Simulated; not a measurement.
**YSb: single-point calculation**

System: YSb (2 atoms in the cell).
Method: DFT, PBEsol, all-electron LAPW, Dirac equation with spin-orbit coupling; levels and slopes on a fine mesh.

The structure derives from an entry of the Crystallography Open Database. It belongs to a series of runs on one base structure; here: spin-orbit coupling on. Figures and captions count atoms from 1; the log counts them from 0 in places.

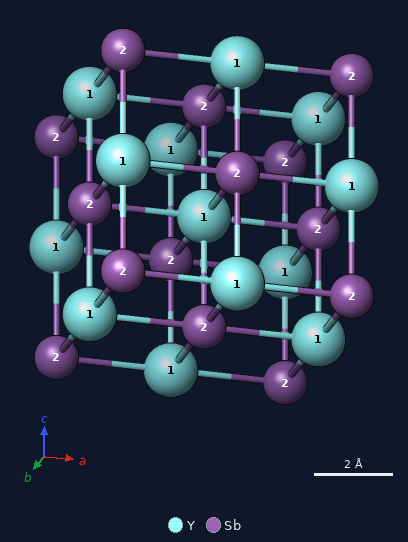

*The structure (ball-and-stick view of the cell 4 times as large as that of the calculation, set on its symmetry axes, seen at an oblique angle; atoms are numbered from 1 in the order of the input).*

Near neighbours in the crystal (not all of them lie inside the picture): Y has 6 Sb at 3.06 Å; Sb has 6 Y at 3.06 Å.

Input file:
```yaml
crystal:
  lattice:
    - [0.0, 3.05815379452, 3.05815379452]
    - [3.05815379452, 0.0, 3.05815379452]
    - [3.05815379452, 3.05815379452, 0.0]
  atoms:
    - { symbol: "Y", position: [0.5, 0.5, 0.5] }
    - { symbol: Sb, position: [0.0, 0.0, 0.0] }
kpoints:
  mp_grid: { grid: [10, 10, 10] }
scf:
  occupations: { method: fermi_dirac, width: 0.05 }
hamiltonian:
  xc: pbesol
  pseudopotentials: { kind: all_electron, lapw: { basis_error: 0.001 } }
magnetization:
  noncollinear: true
  spin_orbit: true
output:
  forces: true
  stress: true
  eigenvalues: true
  eigenstates:
    nscf_kmesh: { grid: [12, 12, 12] }
    de_dk: true
    e_range: [-14, 14]
checkpoint:
  write: ck
  write_wavefunctions: false
```

Hardware: 1 thread of Arm Neoverse V2, 128 GiB of memory available, shared host.

Command:
```bash
dft run input.yaml --threads 1 --pin off --max-ram 3072MiB --backend cpu --events-out ev --progress --plain --runs-dir out
```

What the program printed:
```
LAPW: plane waves up to 7.041 Å⁻¹, error target 1.0e-3 eV per atom; Dirac's equation on spinors; Y in spheres of 1.492 Å, 27 of its electrons in bands; Sb in spheres of 1.566 Å, 23 of its electrons in bands (how accurate: hamiltonian.pseudopotentials.lapw.basis_error, Limitations)
Engine: dft, aarch64-unknown-linux-gnu
Pseudopotentials: kind: all_electron
Pseudopotential: Y, LAPW, valence charge 27, lapw/all_electron/dirac/gaussian/Y, Dirac's equation, gaussian nucleus
Pseudopotential: Sb, LAPW, valence charge 23, lapw/all_electron/dirac/gaussian/Sb, Dirac's equation, gaussian nucleus
Functional definition: PBEsol
  exchange = pbesol_x
  correlation = pbesol_c
non-collinear run that drives no moment, with spin-orbit: no starting moment large enough to seed its density (crystal.atoms[].spin), no starting occupations that ask for one, no magnetisation constraint and no magnetic field, so the semilocal B_xc is pinned to zero
Crystal: 2 atoms, lattice volume = 57.202 Å³
Basis set: ecut = 188.8588062628148 eV, 331 PW (Γ), exchange–correlation at level 2
Bands: 60, of which v1, the nominal top of the filled ones, is band 50 counted from 1 (49 counted from 0)
Symmetry: 48 space group operations + 48 with time reversal
Magnetic group: BNS 225.117 (UNI 1619), of the structure as read, at distance tolerance 3.9e-5 Å
k-points: 47 of 1000
Non-local potential: Y, projectors of the file, none
Non-local potential: Sb, projectors of the file, none
Initial density: superposition of atomic densities (chi_scale 0.1, normalization cell, long waves kept (reshape's long-wave potential 0.00 eV rms))
Initial wavefunctions: plane waves of lowest kinetic energy (no species holds an atomic orbital)
Functional: x = pbesol(κ = 0.804, μ = 0.12345679012345678), c = pbesol(β = 0.046)
iter 1 solved again at ethr=8.97e-4 eV; its pass at ethr=1.00e-1 eV (dr2=4.48e-1 eV) is discarded
SCF iter   1: F=—  HF=-268425.785915 eV  |F-HF|=—  |Δ(HF+E_count)|=         —  Δρ=1.95e-2  dr2=4.48e-1  dr2_m=0.00e0 (ungated)  ethr=8.97e-4  |M|=0.00e0 ∫|m|=0.00e0 μB  β_m=0.30  ⟨swp⟩=2.3  Hψ=16860  notcnv=0
preconditioner: auto → none  [insulator: Δε(μ)=0.124 eV  Ē_g=7.252 eV  σ=0.050 eV  W_gap=0.52  n_scr=14 (ndim 8)  ℏωp=13.9 eV  f_vac=0.000  D(μ)=0.26/eV (n_scr^D=0)  ε∞_Penn≈4.7]
SCF iter   2: F=—  HF=-268425.681467 eV  |F-HF|=—  |Δ(HF+E_count)|=   1.04e-1  Δρ=9.94e-3  dr2=9.31e-2  dr2_m=0.00e0 (ungated)  ethr=8.97e-4  |M|=0.00e0 ∫|m|=0.00e0 μB  β_m=0.41  ⟨swp⟩=2.0  Hψ=9024  notcnv=0
preconditioner: auto → Kerker (q_TF=auto, 2.668 Å⁻¹)  [metal: Δε(μ)=0.083 eV  Ē_g=7.019 eV  σ=0.050 eV  W_gap=0.38  n_scr=14 (ndim 8)  ℏωp=13.9 eV  f_vac=0.000  D(μ)=0.34/eV (n_scr^D=0)]
spin=Noncollinear: Kerker preconditioning applied to the charge; magnetization (m_x, m_y, m_z) channels mix plain (no charge-response kernel on spin).
SCF iter   3: F=—  HF=-268425.669820 eV  |F-HF|=—  |Δ(HF+E_count)|=   1.16e-2  Δρ=4.36e-3  dr2=1.36e-2  dr2_m=0.00e0 (ungated)  ethr=1.86e-4  |M|=0.00e0 ∫|m|=0.00e0 μB  β_m=0.50  ⟨swp⟩=2.0  Hψ=8650  notcnv=0
SCF iter   4: F=—  HF=-268425.671198 eV  |F-HF|=—  |Δ(HF+E_count)|=         —  Δρ=1.51e-3  dr2=1.43e-3  dr2_m=0.00e0 (ungated)  ethr=2.72e-5  |M|=0.00e0 ∫|m|=0.00e0 μB  β_m=0.56  ⟨swp⟩=2.0  Hψ=8558  notcnv=0
the basis was enlarged: its passes take 848.2 KiB over the memory plan, 1 of 1 planned eigensolver slots
SCF iter   5: F=—  HF=-268425.671470 eV  |F-HF|=—  |Δ(HF+E_count)|=   2.72e-4  Δρ=5.70e-4  dr2=3.08e-4  dr2_m=0.00e0 (ungated)  ethr=2.85e-6  |M|=0.00e0 ∫|m|=0.00e0 μB  β_m=0.78  ⟨swp⟩=2.0  Hψ=8558  notcnv=0
SCF iter   6: F=—  HF=-268425.671460 eV  |F-HF|=—  |Δ(HF+E_count)|=   1.03e-5  Δρ=1.83e-4  dr2=4.24e-5  dr2_m=0.00e0 (ungated)  ethr=6.15e-7  |M|=0.00e0 ∫|m|=0.00e0 μB  β_m=0.85  ⟨swp⟩=2.0  Hψ=8560  notcnv=0
SCF iter   7: F=—  HF=-268425.671455 eV  |F-HF|=—  |Δ(HF+E_count)|=   4.67e-6  Δρ=7.62e-5  dr2=5.11e-6  dr2_m=0.00e0 (ungated)  ethr=8.49e-8  |M|=0.00e0 ∫|m|=0.00e0 μB  β_m=0.90  ⟨swp⟩=2.0  Hψ=8558  notcnv=0
SCF iter   8: F=—  HF=-268425.671456 eV  |F-HF|=—  |Δ(HF+E_count)|=   5.38e-7  Δρ=2.83e-5  dr2=6.02e-7  dr2_m=0.00e0 (ungated)  ethr=1.02e-8  |M|=0.00e0 ∫|m|=0.00e0 μB  β_m=0.91  ⟨swp⟩=2.0  Hψ=8558  notcnv=0
iter 9 solved again at ethr=5.77e-11 eV; its pass at ethr=1.20e-9 eV (dr2=2.88e-8 eV) is discarded
SCF iter   9: F=—  HF=-268425.671456 eV  |F-HF|=—  |Δ(HF+E_count)|=   1.03e-7  Δρ=6.55e-6  dr2=2.88e-8  dr2_m=0.00e0 (ungated)  ethr=5.77e-11  |M|=0.00e0 ∫|m|=0.00e0 μB  β_m=0.96  ⟨swp⟩=2.0  Hψ=14330  notcnv=0
SCF iter  10: F=—  HF=-268425.671456 eV  |F-HF|=—  |Δ(HF+E_count)|=   5.30e-9  Δρ=3.12e-6  dr2=8.25e-9  dr2_m=0.00e0 (ungated)  ethr=5.75e-11  |M|=0.00e0 ∫|m|=0.00e0 μB  β_m=0.98  ⟨swp⟩=2.0  Hψ=8558  notcnv=0
SCF iter  11: F=—  HF=-268425.671456 eV  |F-HF|=—  |Δ(HF+E_count)|=   2.68e-9  Δρ=5.71e-7  dr2=1.71e-10  dr2_m=0.00e0 (ungated)  ethr=1.65e-11  |M|=0.00e0 ∫|m|=0.00e0 μB  β_m=0.89  ⟨swp⟩=2.0  Hψ=8558  notcnv=0
SCF iter  12: F=—  HF=-268425.671456 eV  |F-HF|=—  |Δ(HF+E_count)|=  2.33e-10  Δρ=2.38e-7  dr2=2.65e-11  dr2_m=0.00e0 (ungated)  ethr=1.13e-11 (applied; sched 1.00e-12)  |M|=0.00e0 ∫|m|=0.00e0 μB  β_m=0.93  ⟨swp⟩=2.0  Hψ=8558  notcnv=0
SCF iter  13: F=-268425.671456 eV  HF=-268425.671456 eV  |F-HF|=1.75e-10  |Δ(HF+E_count)|=  4.66e-10  Δρ=8.11e-8  dr2=4.20e-12  dr2_m=0.00e0 (ungated)  ethr=1.13e-11 (applied; sched 1.00e-12)  |M|=0.00e0 ∫|m|=0.00e0 μB  ⟨swp⟩=2.0  Hψ=8558  notcnv=0
SCF 1 converged in 13 iterations: F = -268425.671456 eV  dr2 = 4.20e-12
```

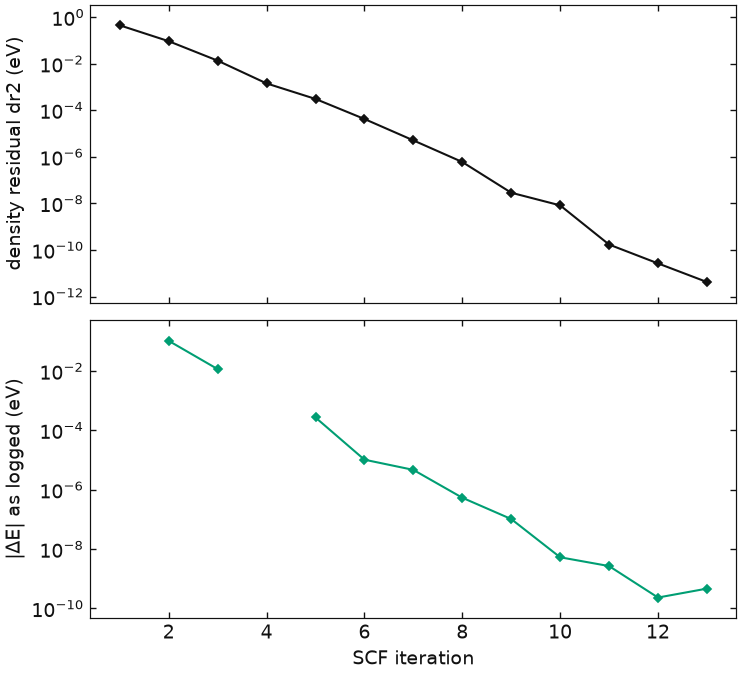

*Convergence of the self-consistent field: density residual dr2 and size of the energy change against the SCF iteration.*

The residual falls at every step.

```
NSCF: frozen V_eff on 72 k-points
SCF converged after 13 iterations
Magnetization: |M| = 0.0000 μB,  M = (+0.0000, +0.0000, +0.0000) μB
Absolute magnetization: 0.0000 μB (∫|m|)
  site 0: m = (+0.0000, +0.0000, +0.0000) μB, |m| = 0.0000 μB  (R = 1.49 Å)
  site 1: m = (+0.0000, +0.0000, +0.0000) μB, |m| = 0.0000 μB  (R = 1.57 Å)
Free energy (F): -268425.671456 eV
Harris-Foulkes:  -268425.671456 eV  (|F-HF|=1.75e-10)
Internal energy: -268425.668579 eV  (E = F + TS)
E sigma→0 (E₀):  -268425.670017 eV
Entropy (-TS):   -0.002876 eV (-1.438 meV/atom)
Fermi energy:    12.635634 eV
--- Per-component energies (eV) ---
  E_band       = -3908.068141
  E_kinetic    = 281049.475757
  E_xc         = -7501.889332
  E_electrostatic = -541973.255004  (all electrons and nuclei)
  E_smearing   = -0.002876  (= −TS)
  E_closure    = 0.000000  (closes the sum)
  E_atoms      = -268413.701666  (free atoms, spherical and without spin; not in F)
  Σ components = -268425.671456   (vs F -268425.671456, Δ=0.00e0)
  Basis errors (estimates in eV, not in F): energy 2.9e-4 per atom: plane waves 2.6e-4 (1.4e-4 summed), levels above the bands 7.8e-39, relativity 5.6e-8, radial functions 3.3e-5, core shells 3.4e-7; eigenvalues (radial functions only) 1.5e-6; not estimated: angular momenta, meshes, grids; target (lapw.basis_error) 1.0e-3; muffin-tin radii Y 1.492 Å, Sb 1.566 Å
--- Forces (eV/Å), atoms counted from 1 ---
  atom   1  Y      0.00000000    -0.00000000    -0.00000000
  atom   2  Sb    -0.00000000     0.00000000     0.00000000
  max |Σ_I F_I| component: 1.51e-30 eV/Å
--- Stress (GPa, compression-positive) ---
       -0.040211      -0.000000      -0.000000
       -0.000000      -0.040211       0.000000
       -0.000000       0.000000      -0.040211
  P = ⅓ Tr σ = -0.0402 GPa (-0.402 kbar)
--- Band table (eV; the first three rows and the last of 47) ---
  k-point 0: bands = ["-276.4761", "-276.4761", "-264.4840", "-264.4840", "-264.4840", "-264.4840", "-134.4369", "-134.4369", "-134.4369", "-134.4369", "-132.2964", "-132.2964", "-132.2895", "-132.2895", "-132.2895", "-132.2895", "-130.3107", "-130.3107", "-89.3544", "-89.3544", "-80.7407", "-80.7407", "-80.7407", "-80.7407", "-30.0485", "-30.0485", "-16.0551", "-16.0551", "-16.0551", "-16.0551", "-14.8225", "-14.8225", "-14.8225", "-14.8225", "-14.8001", "-14.8001", "-11.0432", "-11.0432", "-9.5943", "-9.5943", "-9.5943", "-9.5943", "2.5914", "2.5914", "12.8134", "12.8134", "13.6424", "13.6424", "13.6424", "13.6424", "13.6505", "13.6505", "13.6505", "13.6505", "13.6954", "13.6954", "14.3320", "14.3320", "14.3320", "14.3320"]
  k-point 1: bands = ["-276.4761", "-276.4761", "-264.4840", "-264.4840", "-264.4840", "-264.4840", "-134.4369", "-134.4369", "-134.4369", "-134.4369", "-132.2964", "-132.2964", "-132.2895", "-132.2895", "-132.2895", "-132.2895", "-130.3107", "-130.3107", "-89.3544", "-89.3544", "-80.7407", "-80.7407", "-80.7407", "-80.7407", "-30.0479", "-30.0479", "-16.0554", "-16.0554", "-16.0551", "-16.0551", "-14.8234", "-14.8234", "-14.8226", "-14.8226", "-14.7999", "-14.7999", "-11.0454", "-11.0454", "-9.6026", "-9.6026", "-9.5934", "-9.5934", "2.7024", "2.7024", "12.0936", "12.0936", "12.6289", "12.6289", "12.8176", "12.8176", "13.8506", "13.8506", "13.8676", "13.8676", "14.1342", "14.1342", "15.0703", "15.0703", "15.2266", "15.2266"]
  k-point 2: bands = ["-276.4761", "-276.4761", "-264.4840", "-264.4840", "-264.4840", "-264.4840", "-134.4369", "-134.4369", "-134.4369", "-134.4369", "-132.2964", "-132.2964", "-132.2895", "-132.2895", "-132.2895", "-132.2895", "-130.3107", "-130.3107", "-89.3544", "-89.3544", "-80.7407", "-80.7407", "-80.7407", "-80.7407", "-30.0464", "-30.0464", "-16.0561", "-16.0561", "-16.0551", "-16.0551", "-14.8258", "-14.8258", "-14.8229", "-14.8229", "-14.7992", "-14.7992", "-11.0513", "-11.0513", "-9.6237", "-9.6237", "-9.5910", "-9.5910", "3.0172", "3.0172", "10.8219", "10.8219", "11.7311", "11.7311", "11.9936", "11.9936", "14.1935", "14.1935", "14.2070", "14.2070", "14.3402", "14.3402", "16.3103", "16.3103", "16.5376", "16.5376"]
  k-point 46: bands = ["-276.4761", "-276.4761", "-264.4840", "-264.4840", "-264.4840", "-264.4840", "-134.4369", "-134.4369", "-134.4369", "-134.4369", "-132.2964", "-132.2964", "-132.2895", "-132.2895", "-132.2895", "-132.2895", "-130.3107", "-130.3107", "-89.3544", "-89.3544", "-80.7407", "-80.7407", "-80.7407", "-80.7407", "-30.0409", "-30.0409", "-16.0550", "-16.0550", "-16.0512", "-16.0512", "-14.8246", "-14.8246", "-14.8184", "-14.8184", "-14.7961", "-14.7961", "-11.0880", "-11.0880", "-9.6696", "-9.6696", "-9.6407", "-9.6407", "4.0123", "4.0123", "9.8644", "9.8644", "10.2878", "10.2878", "10.5194", "10.5194", "14.3663", "14.3663", "15.4445", "15.4445", "15.4914", "15.4914", "16.2620", "16.2620", "16.7542", "16.7542"]
--- Fermi surface from the table of eigenstates, both spin states counted (twice the sheets' area in a run without spin) ---
  How far the three rows differ hints at the mesh's error and does not bound it.
  reading                E - E_F (eV)   area (Å⁻²)  resistivity times mean free path along x, y, z (Ω·m²), under one mean free path over the surface
  by tetrahedra               -0.0095        5.421  5.6395e-15  5.6395e-15  5.6395e-15
  by the states' slopes       -0.0450        5.966  5.1243e-15  5.1243e-15  5.1243e-15
  on every second point        0.0415        2.740  1.1157e-14  1.1157e-14  1.1157e-14
```

Summary:

```csv
quantity,value
outcome,converged
space group (tolerance 0.01 Å),Fm-3m (225)
electrons in bands (core shells apart),50
free energy,−268425.6715 eV
Fermi energy,12.636 eV
net moment of the cell,0.00 μB
integrated absolute moment,0.00 μB
pressure,−0.04 GPa
largest force (length of the vector),under 0.001 eV/Å
wall time,4.1 min
peak memory,0.58 GiB
```
